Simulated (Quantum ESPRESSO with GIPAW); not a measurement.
# Strain and the 17O shielding in SiO2 (Quartz)

GIPAW runs (PBEsol, plane-wave PAW from pslibrary 1.0.0 recipes, cutoffs 55 and 330 Ry, one 5×5×4 mesh for all shielding runs; Quantum ESPRESSO with GIPAW, a patched development version; no spin-orbit coupling, no macroscopic shape term) on SiO2 (Quartz), space group P3_121 before straining. The cell below is strained equally along all axes, and the atoms are relaxed in pw.x at each strain, zero included.

```
Si O
1.0
     4.91580    0.00000    0.00000
    -2.45790    4.25721    0.00000
     0.00000    0.00000    5.40910
Si O
3 6
Cartesian
  1.1469 1.9865 0.0000
  -1.3110 2.2707 3.6061
  2.6220 0.0000 1.8030
  3.5648 1.1615 2.4215
  2.1275 2.5065 4.2246
  1.6814 0.5892 0.6185
  -0.7765 3.6680 2.9876
  1.1069 3.0957 1.1845
  -0.3304 1.7507 4.7906
```

The cell is an entry of the Crystallography Open Database.

The bonds are those of O (atom 4; bridging Si-O-Si, 142°). One row is withheld. 1 further strain gave no sound result and is left out.

```
strain (%)  mean bond (Å)  σ_iso Si (ppm)  σ_iso O (ppm)  span O (ppm)
        -2         1.6190          419.25         196.63          67.9
      -1.5         1.6197               ?              ?             ?
        -1         1.6204          422.17         199.14          71.7
         0         1.6211          425.39         201.57          75.3
        +1         1.6217          428.78         203.66          78.9
        +2         1.6221          432.60         205.63          82.3
```

**Task.** Fit σ_iso of O against strain, judge whether a straight line is enough, and predict the withheld row at -1.5 %.

1. With n = 5: Σx = 0.000, Σy = 1006.63, Σx² = 10.0000, Σxy = 22.520.

2. Slope b = (nΣxy − ΣxΣy)/(nΣx² − (Σx)²) = 2.25 ppm per %, intercept a = (Σy − bΣx)/n = 201.33 ppm.

3. Residuals (run less line), in the order of the table: -0.19, +0.07, +0.24, +0.08, -0.20 ppm. They bend in one sense; the largest is 2.7 % of the range of σ, so a quadratic term is needed: σ = 201.53 + 2.252 x − 0.101 x², with residuals of 0.04 ppm or less.

4. At -1.5 % (inside the fitted range) the line gives 197.95 ppm and the parabola 197.92 ppm.

5. The run gives:

```
strain (%)  mean bond (Å)  σ_iso Si (ppm)  σ_iso O (ppm)  span O (ppm)
      -1.5         1.6197          420.68         197.93          69.8
```

Prediction less run: the line misses by +0.02 ppm, the parabola by -0.01 ppm. By the parabola, a strain of +1 % changes σ of O by +2.15 ppm and one of −1 % by -2.35 ppm; the mean slope is +2.25 ppm per %. The shift moves the opposite way, scaled by the slope of a reference line. Over the table σ of Si goes from 419.25 to 432.60 ppm. Zero strain is the database's lattice with relaxed atoms, not this functional's rest cell, and neither cutoff nor mesh was tested for the slopes. The omitted shape term, common to all sites, changes with strain too. This build of gipaw.x prints that it is not audited and that its numbers are no references by themselves. The relaxations ran on cheaper settings and stop at small residual forces, which adds noise that small residuals can't be told from. 17O is quadrupolar, so a real line also moves with the field gradient, which is not computed here. pw.x warned of eigenvalues not converged in some cycles of these runs, which then met the threshold.

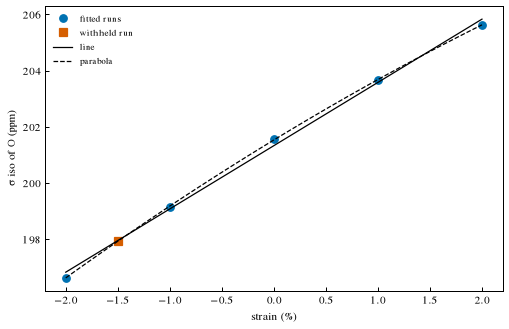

σ_iso of O against strain.

Wall times in the study that this comes from, which may hold more runs than are used here (PBEsol, SiO2, 9 atoms, k-mesh 5×5×4, cutoff 55 Ry), all on 4 MPI ranks of Intel Xeon Platinum 8259CL at 2.50GHz (Skylake/Cascade Lake), shared host:

| program | run | runs | wall time |
| --- | --- | --- | --- |
| Quantum ESPRESSO's pw.x | SCF | 6 | 94 s to 2.5 min each |
| Quantum ESPRESSO's gipaw.x | NMR shieldings | 6 | 6.4 to 7.1 min each |

Each time is that of one step. Some steps read the files of earlier runs, which need not all be listed here.

[Banner, clock, file and message-heading lines were taken out of the pw.x and gipaw.x logs.]

[Logs are printed without paths, hosts, clocks, repeated set-up lines and the standing remarks that a program may print on its own settings, such as how far it seeks lower states.]

[Hosts, paths, dates, database ids (printed as entryN), source tags and the programs' standing remarks are cut or masked in the printed files.]

[This study's Quantum ESPRESSO runs used a patched development version (8.0dev).]
